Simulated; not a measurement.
# RbBr: symmetry broken, then relaxed, part 2 of 4

Aim: for RbBr, break the symmetry and see whether a relaxation comes back.

DFT PBE, scalar-relativistic, plane waves, PAW. The steps go on from the part before.

## 5. Relaxing from there

Contents of input.yaml:

```yaml
crystal:
  lattice:
    - [-4.0961115062, -0.0655465521, 0.0076516097]
    - [0.0578949424, 4.2088585915, 4.2078646406]
    - [0.0731981617, 4.2747270086, -4.2737330577]
  atoms:
    - { symbol: Rb, position: [0.9960125027, 0.4986219513, 0.5004975466] }
    - { symbol: Rb, position: [1.0006784735, 0.0026236013, 0.0009357406] }
    - { symbol: Br, position: [0.4988948938, 0.4991819768, 0.0010065129] }
    - { symbol: Br, position: [0.50441413, -0.0004275294, 0.4975601999] }
basis:
  ecutwfc: 420
kpoints:
  mp_grid: { grid: [6, 4, 4] }
hamiltonian:
  xc: pbe
scf:
  occupations: { method: gaussian, width: 0.05 }
output:
  forces: true
  stress: true
  eigenvalues: true
relax:
  adjacent_minimum: "off"
  f_tol: 0.01
  max_steps: 80
  cell: { stress_tol: 0.1 }
```

Command:

```sh
> dft run input.yaml --threads 1 --pin off --max-ram 2560MiB --backend cpu --events-out ev --progress --plain --runs-dir out
```

The program printed:

```text
Warning: RAYON_NUM_THREADS=1 ignored (pool sized by the plan → 1); use --threads N
Engine: dft, aarch64-unknown-linux-gnu
Pseudopotentials: kind: paw
Pseudopotential: Rb, paw, valence charge 9, recommended cutoff 420 eV (normal), Rb.paw
Pseudopotential: Br, paw, valence charge 7, recommended cutoff 420 eV (normal), Br.paw
Functional definition: PBE
  parameter kappa = 0.804
  parameter beta = 0.06672455060314922
  exchange = pbe_x(kappa = kappa, mu = beta*pi^2/3)
  correlation = pbe_c(beta = beta)
Crystal: 4 atoms, lattice volume = 147.321 Å³
Basis set: ecut = 420 eV, 2861 PW (Γ), exchange–correlation on 60×80×90 points (8 copies of the dense FFT grid, shifted against one another)
Bands: 20, of which v1, the nominal top of the filled ones, is band 16 counted from 1 (15 counted from 0)
Symmetry: 1 space group operations
Space group: P1 (ITA 1), of the structure as read, at distance tolerance 5.3e-5 Å
k-points: 52 of 96 (time reversal used)
Non-local potential: Rb, projectors of the file, l = 0: 3, l = 1: 2, l = 2: 2
Non-local potential: Br, projectors of the file, l = 0: 2, l = 1: 2, l = 2: 2
PAW form: soft (Blöchl's): semilocal exchange-correlation on the pseudo side does not see the compensation charge
PAW one-centre angular grid: Rb, 110 points (default); XC on 64 Gauss nodes
PAW one-centre angular grid: Br, 110 points (default); XC on 64 Gauss nodes
Initial density: superposition of atomic densities (neutral atoms: chi_scale 0, normalization atom), corrected by the library's trained network
Initial wavefunctions: pseudopotential atomic-orbital guess
Functional: x = pbe(κ = 0.804, μ = 0.2195149727645171), c = pbe(β = 0.06672455060314922)
SCF iter   1: F=—  HF=-12107.906421 eV  |F-HF|=—  |Δ(HF+E_count)|=         —  Δρ=3.32e-4  dr2=1.80e-4  ethr=1.77e-3  ⟨swp⟩=9.2  Hψ=5960  notcnv=0
preconditioner: auto → Resta (q_TF=auto, 2.115 Å⁻¹)  ε∞=2.7  [insulator: Δε(μ)=3.814 eV  Ē_g=12.471 eV  σ=0.050 eV  W_gap=1.00  n_scr=24 (ndim 8)  ℏωp=16.2 eV  f_vac=0.000  D(μ)=0.00/eV (n_scr^D=0)  ε∞_Penn≈2.7]
SCF iter   2: F=—  HF=-12107.906739 eV  |F-HF|=—  |Δ(HF+E_count)|=   3.18e-4  Δρ=2.48e-4  dr2=1.55e-4  ethr=5.63e-7  ⟨swp⟩=3.7  Hψ=3133  notcnv=0
SCF iter   3: F=—  HF=-12107.906883 eV  |F-HF|=—  |Δ(HF+E_count)|=   1.44e-4  Δρ=9.67e-5  dr2=1.00e-5  ethr=4.84e-7  ⟨swp⟩=2.0  Hψ=1768  notcnv=0
SCF iter   4: F=—  HF=-12107.906906 eV  |F-HF|=—  |Δ(HF+E_count)|=   2.29e-5  Δρ=4.87e-5  dr2=3.70e-6  ethr=3.13e-8  ⟨swp⟩=2.4  Hψ=1705  notcnv=0
SCF iter   5: F=—  HF=-12107.906908 eV  |F-HF|=—  |Δ(HF+E_count)|=   1.39e-6  Δρ=1.43e-5  dr2=4.65e-7  ethr=1.16e-8  ⟨swp⟩=2.2  Hψ=1460  notcnv=0
SCF iter   6: F=-12107.906908 eV  HF=-12107.906908 eV  |F-HF|=4.02e-8  |Δ(HF+E_count)|=   1.18e-7  Δρ=4.45e-6  dr2=5.14e-8  ethr=3.13e-10  ⟨swp⟩=4.9  Hψ=5095  notcnv=0
SCF 1 converged in 6 iterations: F = -12107.906908 eV  dr2 = 5.14e-8
relax step   1: F+E_penalty+E_count = -12107.90690757 eV  Δ(F+E_penalty+E_count) = +0.000e0 eV  max|allowed force component| = 2.179e-2 eV/Å  Δτ_max = 0.0000 Å  P = +0.075 GPa  Ω = 147.321 Å³  (6 SCF iters, dr2 threshold 1.00e-7 eV, accepted)
Crystal: 4 atoms, lattice volume = 147.580 Å³
Basis set: ecut = 420 eV, 2853 PW (Γ), exchange–correlation on 60×80×90 points (8 copies of the dense FFT grid, shifted against one another)
Initial density: handed on by an earlier stage of this run
Initial wavefunctions: those handed on with the density
iter 1 solved again at ethr=2.44e-6 eV; its pass at ethr=3.10e-3 eV (dr2=7.80e-4 eV) is discarded
SCF iter   1: F=—  HF=-12107.915578 eV  |F-HF|=—  |Δ(HF+E_count)|=         —  Δρ=4.33e-4  dr2=4.44e-4  ethr=2.44e-6  ⟨swp⟩=2.9  Hψ=7538  notcnv=0
preconditioner: auto → Resta (q_TF=auto, 2.115 Å⁻¹)  ε∞=2.7  [insulator: Δε(μ)=3.871 eV  Ē_g=12.473 eV  σ=0.050 eV  W_gap=1.00  n_scr=22 (ndim 8)  ℏωp=16.2 eV  f_vac=0.001  D(μ)=0.00/eV (n_scr^D=0)  ε∞_Penn≈2.7]
SCF iter   2: F=—  HF=-12107.915494 eV  |F-HF|=—  |Δ(HF+E_count)|=   8.39e-5  Δρ=2.05e-4  dr2=6.86e-5  ethr=1.39e-6  ⟨swp⟩=2.6  Hψ=1707  notcnv=0
SCF iter   3: F=—  HF=-12107.915496 eV  |F-HF|=—  |Δ(HF+E_count)|=   2.34e-6  Δρ=5.12e-5  dr2=3.31e-6  ethr=2.14e-7  ⟨swp⟩=2.3  Hψ=1641  notcnv=0
SCF iter   4: F=-12107.915500 eV  HF=-12107.915499 eV  |F-HF|=1.10e-7  |Δ(HF+E_count)|=   3.01e-6  Δρ=7.50e-6  dr2=9.35e-8  ethr=1.25e-9  ⟨swp⟩=7.9  Hψ=5646  notcnv=0
SCF 2 converged in 4 iterations: F = -12107.915500 eV  dr2 = 9.35e-8
relax step   2: F+E_penalty+E_count = -12107.91549961 eV  Δ(F+E_penalty+E_count) = -8.592e-3 eV  max|allowed force component| = 1.520e-2 eV/Å  Δτ_max = 0.0076 Å  P = +0.042 GPa  Ω = 147.580 Å³  energy of the carried Pulay correction = -7.548e-6 eV  (4 SCF iters, dr2 threshold 4.00e-7 eV, accepted)
Crystal: 4 atoms, lattice volume = 147.861 Å³
Basis set: ecut = 420 eV, 2859 PW (Γ), exchange–correlation on 60×80×90 points (8 copies of the dense FFT grid, shifted against one another)
iter 1 solved again at ethr=1.53e-6 eV; its pass at ethr=3.10e-3 eV (dr2=4.91e-4 eV) is discarded
SCF iter   1: F=—  HF=-12107.919805 eV  |F-HF|=—  |Δ(HF+E_count)|=         —  Δρ=4.82e-4  dr2=4.68e-4  ethr=1.53e-6  ⟨swp⟩=3.1  Hψ=7836  notcnv=0
preconditioner: auto → Resta (q_TF=auto, 2.114 Å⁻¹)  ε∞=2.7  [insulator: Δε(μ)=3.917 eV  Ē_g=12.472 eV  σ=0.050 eV  W_gap=1.00  n_scr=24 (ndim 8)  ℏωp=16.2 eV  f_vac=0.000  D(μ)=0.00/eV (n_scr^D=0)  ε∞_Penn≈2.7]
SCF iter   2: F=—  HF=-12107.919748 eV  |F-HF|=—  |Δ(HF+E_count)|=   5.69e-5  Δρ=2.51e-4  dr2=1.04e-4  ethr=1.46e-6  ⟨swp⟩=2.1  Hψ=1656  notcnv=0
SCF iter   3: F=—  HF=-12107.919757 eV  |F-HF|=—  |Δ(HF+E_count)|=   8.51e-6  Δρ=4.74e-5  dr2=3.56e-6  ethr=3.24e-7  ⟨swp⟩=2.5  Hψ=1753  notcnv=0
SCF iter   4: F=-12107.919760 eV  HF=-12107.919760 eV  |F-HF|=1.93e-7  |Δ(HF+E_count)|=   3.53e-6  Δρ=9.89e-6  dr2=1.67e-7  ethr=1.25e-9  ⟨swp⟩=7.9  Hψ=5737  notcnv=0
SCF 3 converged in 4 iterations: F = -12107.919760 eV  dr2 = 1.67e-7
relax step   3: F+E_penalty+E_count = -12107.91976038 eV  Δ(F+E_penalty+E_count) = -4.261e-3 eV  max|allowed force component| = 3.913e-3 eV/Å  Δτ_max = 0.0095 Å  P = +0.005 GPa  Ω = 147.861 Å³  energy of the carried Pulay correction = -1.570e-5 eV  (4 SCF iters, dr2 threshold 4.00e-7 eV, accepted)
Crystal: 4 atoms, lattice volume = 147.929 Å³
iter 1 solved again at ethr=4.87e-7 eV; its pass at ethr=3.10e-3 eV (dr2=1.56e-4 eV) is discarded
SCF iter   1: F=—  HF=-12107.920172 eV  |F-HF|=—  |Δ(HF+E_count)|=         —  Δρ=1.64e-4  dr2=7.04e-5  ethr=4.87e-7  ⟨swp⟩=3.0  Hψ=6940  notcnv=0
preconditioner: auto → Resta (q_TF=auto, 2.114 Å⁻¹)  ε∞=2.7  [insulator: Δε(μ)=3.913 eV  Ē_g=12.471 eV  σ=0.050 eV  W_gap=1.00  n_scr=24 (ndim 8)  ℏωp=16.2 eV  f_vac=0.000  D(μ)=0.00/eV (n_scr^D=0)  ε∞_Penn≈2.7]
SCF iter   2: F=—  HF=-12107.920152 eV  |F-HF|=—  |Δ(HF+E_count)|=   1.96e-5  Δρ=7.62e-5  dr2=1.29e-5  ethr=2.20e-7  ⟨swp⟩=2.9  Hψ=1737  notcnv=0
SCF iter   3: F=—  HF=-12107.920149 eV  |F-HF|=—  |Δ(HF+E_count)|=   2.79e-6  Δρ=2.07e-5  dr2=8.86e-7  ethr=4.03e-8  ⟨swp⟩=2.8  Hψ=1685  notcnv=0
SCF iter   4: F=—  HF=-12107.920152 eV  |F-HF|=—  |Δ(HF+E_count)|=   3.16e-6  Δρ=3.26e-6  dr2=1.58e-8  ethr=2.77e-9  ⟨swp⟩=3.0  Hψ=1951  notcnv=0
SCF iter   5: F=—  HF=-12107.920152 eV  |F-HF|=—  |Δ(HF+E_count)|=   1.95e-8  Δρ=5.87e-7  dr2=5.39e-10  ethr=4.94e-11  ⟨swp⟩=2.0  Hψ=1664  notcnv=0
SCF iter   6: F=-12107.920152 eV  HF=-12107.920152 eV  |F-HF|=4.73e-11  |Δ(HF+E_count)|=  7.71e-10  Δρ=1.12e-7  dr2=1.81e-11  ethr=1.00e-12  ⟨swp⟩=5.3  Hψ=4643  notcnv=0
SCF 4 converged in 6 iterations: F = -12107.920152 eV  dr2 = 1.81e-11
relax step   4: F+E_penalty+E_count = -12107.92015232 eV  Δ(F+E_penalty+E_count) = -3.919e-4 eV  max|allowed force component| = 2.025e-3 eV/Å  Δτ_max = 0.0065 Å  P = -0.005 GPa  Ω = 147.929 Å³  energy of the carried Pulay correction = -1.767e-5 eV  (6 SCF iters, accepted)
Crystal: 4 atoms, lattice volume = 147.892 Å³
Basis set: ecut = 420 eV, 2871 PW (Γ), exchange–correlation on 60×80×90 points (8 copies of the dense FFT grid, shifted against one another)
iter 1 solved again at ethr=4.82e-7 eV; its pass at ethr=3.10e-3 eV (dr2=1.54e-4 eV) is discarded
SCF iter   1: F=—  HF=-12107.920655 eV  |F-HF|=—  |Δ(HF+E_count)|=         —  Δρ=2.65e-4  dr2=1.53e-4  ethr=4.82e-7  ⟨swp⟩=3.1  Hψ=7726  notcnv=0
preconditioner: auto → Resta (q_TF=auto, 2.114 Å⁻¹)  ε∞=2.7  [insulator: Δε(μ)=3.913 eV  Ē_g=12.472 eV  σ=0.050 eV  W_gap=1.00  n_scr=18 (ndim 8)  ℏωp=16.2 eV  f_vac=0.000  D(μ)=0.00/eV (n_scr^D=0)  ε∞_Penn≈2.7]
SCF iter   2: F=—  HF=-12107.920635 eV  |F-HF|=—  |Δ(HF+E_count)|=   1.95e-5  Δρ=1.40e-4  dr2=4.14e-5  ethr=4.78e-7  ⟨swp⟩=2.0  Hψ=1664  notcnv=0
SCF iter   3: F=—  HF=-12107.920636 eV  |F-HF|=—  |Δ(HF+E_count)|=   8.94e-7  Δρ=2.97e-5  dr2=1.75e-6  ethr=1.29e-7  ⟨swp⟩=2.0  Hψ=1872  notcnv=0
SCF iter   4: F=—  HF=-12107.920637 eV  |F-HF|=—  |Δ(HF+E_count)|=   9.88e-7  Δρ=5.56e-6  dr2=4.24e-8  ethr=5.48e-9  ⟨swp⟩=3.0  Hψ=1845  notcnv=0
SCF iter   5: F=—  HF=-12107.920637 eV  |F-HF|=—  |Δ(HF+E_count)|=   6.37e-8  Δρ=9.83e-7  dr2=1.50e-9  ethr=1.32e-10  ⟨swp⟩=2.0  Hψ=1664  notcnv=0
SCF iter   6: F=-12107.920637 eV  HF=-12107.920637 eV  |F-HF|=1.38e-10  |Δ(HF+E_count)|=   1.34e-9  Δρ=1.85e-7  dr2=3.05e-11  ethr=1.00e-12  ⟨swp⟩=6.3  Hψ=4815  notcnv=0
SCF 5 converged in 6 iterations: F = -12107.920637 eV  dr2 = 3.05e-11
relax step   5: F+E_penalty+E_count = -12107.92063712 eV  Δ(F+E_penalty+E_count) = -4.848e-4 eV  max|allowed force component| = 5.040e-3 eV/Å  Δτ_max = 0.0072 Å  P = -0.006 GPa  Ω = 147.892 Å³  energy of the carried Pulay correction = -1.660e-5 eV  (6 SCF iters, accepted)
Basis set: ecut = 420 eV, 2871 PW (Γ), exchange–correlation on 60×80×80 points (8 copies of the dense FFT grid, shifted against one another)
Initial wavefunctions: pseudopotential atomic-orbital guess (no wavefunctions were taken with the density)
iter 1 solved again at ethr=2.32e-6 eV; its pass at ethr=3.10e-3 eV (dr2=7.44e-4 eV) is discarded
SCF iter   1: F=—  HF=-12107.920630 eV  |F-HF|=—  |Δ(HF+E_count)|=         —  Δρ=1.32e-5  dr2=2.99e-8  ethr=2.32e-6  ⟨swp⟩=3.5  Hψ=8838  notcnv=0
eigensolver tolerance schedule: the retry pair's looser diagonalisation over-reported the residual by 24878.44 of it (diagonalisation noise at an unbounded share of the residual, at the tolerance the schedule requests for it); recorded, not acted on — ethr = c·dr2/N_el stays at c = 1.0e-1
SCF iter   2: F=—  HF=-12107.920635 eV  |F-HF|=—  |Δ(HF+E_count)|=   5.17e-6  Δρ=6.87e-6  dr2=7.62e-9  ethr=9.34e-11  ⟨swp⟩=3.8  Hψ=3055  notcnv=0
SCF iter   3: F=—  HF=-12107.920635 eV  |F-HF|=—  |Δ(HF+E_count)|=   9.50e-8  Δρ=1.45e-6  dr2=3.41e-10  ethr=2.38e-11  ⟨swp⟩=2.0  Hψ=1768  notcnv=0
SCF iter   4: F=-12107.920635 eV  HF=-12107.920635 eV  |F-HF|=1.27e-11  |Δ(HF+E_count)|=   4.61e-9  Δρ=2.24e-7  dr2=2.57e-11  ethr=1.00e-12  ⟨swp⟩=6.4  Hψ=5081  notcnv=0
SCF 6 converged in 4 iterations: F = -12107.920635 eV  dr2 = 2.57e-11
relax step   6: F+E_penalty+E_count = -12107.92063529 eV  Δ(F+E_penalty+E_count) = +1.828e-6 eV  max|allowed force component| = 5.040e-3 eV/Å  Δτ_max = 0.0000 Å  P = -0.006 GPa  Ω = 147.892 Å³  stress off target by 4.02e-2 GPa  SCF on the basis re-selected at this cell (its energy is not comparable with the rows above)  (4 SCF iters)
basis re-selected at this cell: Δ(F+E_penalty+E_count) = +1.828e-6 eV, ΔP = -0.000 GPa vs the last step (what re-selecting the basis moved, of the pressure what is left beyond the Pulay correction that the steps carried, after the strain that the cell walked since its last selection, with what the two solves' SCF thresholds leave and, on support functions, any second-order correction that the steps lacked; it is no measure of the basis error at this ecutwfc). The dense FFT grid was sized anew with the basis: this SCF ran on 30×40×40 points, the steps before it on 30×40×45, so part of this shift can come from that change (see relax.cell in the input reference). This SCF's stress stands 4.02e-2 GPa from its target on what of the cell is left free (relax.cell.stress_tol is 1.00e-1 GPa) and its largest allowed force component is 5.04e-3 eV/Å (relax.f_tol is 1.00e-2 eV/Å): within both
SCF converged after 4 iterations
Free energy (F): -12107.920635 eV
Harris-Foulkes:  -12107.920635 eV  (|F-HF|=1.27e-11)
Internal energy: -12107.920635 eV  (E = F + TS)
E sigma→0 (E₀):  -12107.920635 eV
Fermi energy:    4.293107 eV
--- Per-component energies (eV) ---
  E_band       = -195.241034
  E_kinetic    = 653.049965
  E_local      = -1473.945810  (includes V_loc(G=0)·N_el)
  E_nonlocal   = 486.372148
  E_hartree    = 359.788557
  E_xc         = -792.024203
  E_vxc        = -483.308463  (∫ρ·V_xc dr)
  E_paw        = -9729.113821  (= ΣΔE_a)
  E_vpaw       = -96.986041  (= ΣTr[D̂ρ^β])
  E_aug_tail   = -0.000002  (compensation charges beyond the density's cutoff)
  E_ewald      = -1612.047470
  E_smearing   = -0.000000  (= −TS)
  E_closure    = 0.000000  (closes the sum)
  Σ components = -12107.920635   (vs F -12107.920635, Δ=0.00e0)
--- Forces (eV/Å), atoms counted from 1 ---
  atom   1  Rb     0.00229001     0.00121333    -0.00071629
  atom   2  Rb     0.00064703     0.00167829    -0.00025755
  atom   3  Br    -0.00029338    -0.00504010     0.00143886
  atom   4  Br    -0.00264391     0.00214839    -0.00046506
  max |Σ_I F_I| component: 2.59e-7 eV/Å
--- Stress (GPa, compression-positive) ---
       -0.039052      -0.004129       0.006220
       -0.004129       0.011091       0.002876
        0.006220       0.002876       0.009373
  P = ⅓ Tr σ = -0.0062 GPa (-0.062 kbar)
--- Band table (eV; the first three rows and the last of 52) ---
  k-point 0: bands = ["-22.8520", "-22.8206", "-10.2012", "-10.0352", "-7.1018", "-7.1014", "-6.8407", "-6.8396", "-6.8395", "-6.7738", "1.3431", "1.3442", "2.1783", "2.1865", "2.1871", "2.3291", "6.2495", "7.6244", "7.9649", "7.9710"]
  k-point 1: bands = ["-22.8473", "-22.8250", "-10.1944", "-10.0795", "-7.0638", "-7.0195", "-6.8788", "-6.8368", "-6.8296", "-6.7823", "1.2866", "1.4387", "1.8268", "2.0230", "2.1691", "2.2727", "6.9363", "8.0039", "8.2768", "8.4946"]
  k-point 2: bands = ["-22.8360", "-22.8360", "-10.1557", "-10.1546", "-6.9723", "-6.9719", "-6.8860", "-6.8856", "-6.8046", "-6.8046", "1.3744", "1.3749", "1.6961", "1.7009", "2.1883", "2.1894", "8.0585", "8.0587", "8.7882", "8.7890"]
  k-point 51: bands = ["-22.8209", "-22.8209", "-10.0365", "-10.0365", "-7.1024", "-7.1023", "-7.0986", "-7.0985", "-6.7735", "-6.7735", "1.3416", "1.3417", "1.3458", "1.3460", "2.3362", "2.3364", "7.6189", "7.6191", "8.5101", "8.5106"]
--- Relaxed structure (5 steps of the walk, 5 accepted, 1 SCFs on fresh bases) ---
  F+E_penalty+E_count = -12107.92063529 eV   max|allowed force component| = 5.040e-3 eV/Å   (the final SCF, on the basis selected at the relaxed cell)
  cell:  # Å, volume = 147.8924 Å³
    - [-4.202279327661206, -0.0019558453936554115, 0.0030376077435502287]
    - [-0.000983696550663997, 4.193313673103552, 4.193518690537705]
    - [0.005319985316824168, 4.196119158290825, -4.196418355967194]
  atoms:
    - { symbol: Rb, position: [1.0008187939334214, 0.4999014363327574, 0.49987130825833886] }
    - { symbol: Rb, position: [0.9997882816676629, -9.593449639513842e-5, -0.0002742776996469601] }
    - { symbol: Br, position: [0.5004607351940362, 0.5002825851546628, 0.0005323017104882921] }
    - { symbol: Br, position: [0.49893218920487964, -8.808699102466622e-5, 0.49987066773082034] }
```

It took 76 s on 1 thread of Arm Neoverse V2, shared host; peak memory 0.41 GiB.

Step by step:

| step | energy from step 1 (eV/cell) | largest force component (eV/Å) | pressure (GPa) | volume (Å³) |
| --- | --- | --- | --- | --- |
| 1 | 0.0000 | 0.0218 | 0.07 | 147.32 |
| 2 | -0.0086 | 0.0152 | 0.04 | 147.58 |
| 3 | -0.0129 | 0.0039 | 0.01 | 147.86 |
| 4 | -0.0132 | 0.0020 | 0.00 | 147.93 |
| 5 | -0.0137 | 0.0050 | -0.01 | 147.89 |
| 6 | -0.0137 | 0.0050 | -0.01 | 147.89 |

Step 1 is the start. Step 6 repeats the geometry before it on a plane-wave basis chosen anew for that cell, so its energy need not be comparable with the rows above.

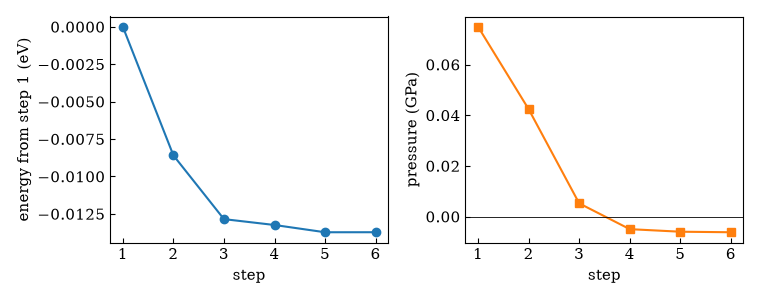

Energy and pressure along the relaxation.

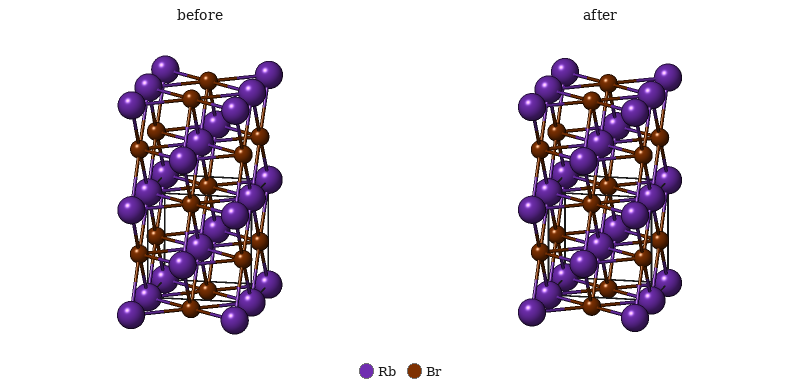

The structure before (left) and after (right) the relaxation, drawn at the same scale.

|  | before | after | change |
| --- | --- | --- | --- |
| a (Å) | 4.097 | 4.202 | +2.6 % |
| b (Å) | 5.952 | 5.930 | -0.4 % |
| c (Å) | 6.045 | 5.934 | -1.8 % |
| α (°) | 89.98 | 90.00 | 0.0 % |
| β (°) | 91.42 | 90.10 | -1.4 % |
| γ (°) | 91.13 | 89.98 | -1.3 % |
| volume (Å³/atom) | 36.83 | 36.97 | +0.4 % |
| shortest distance (Å) | 3.555 | 3.629 | +2.1 % |
| space group (0.01 Å) | P1 | P2_1/m | changed |

(Continued in part 3 of 4.)
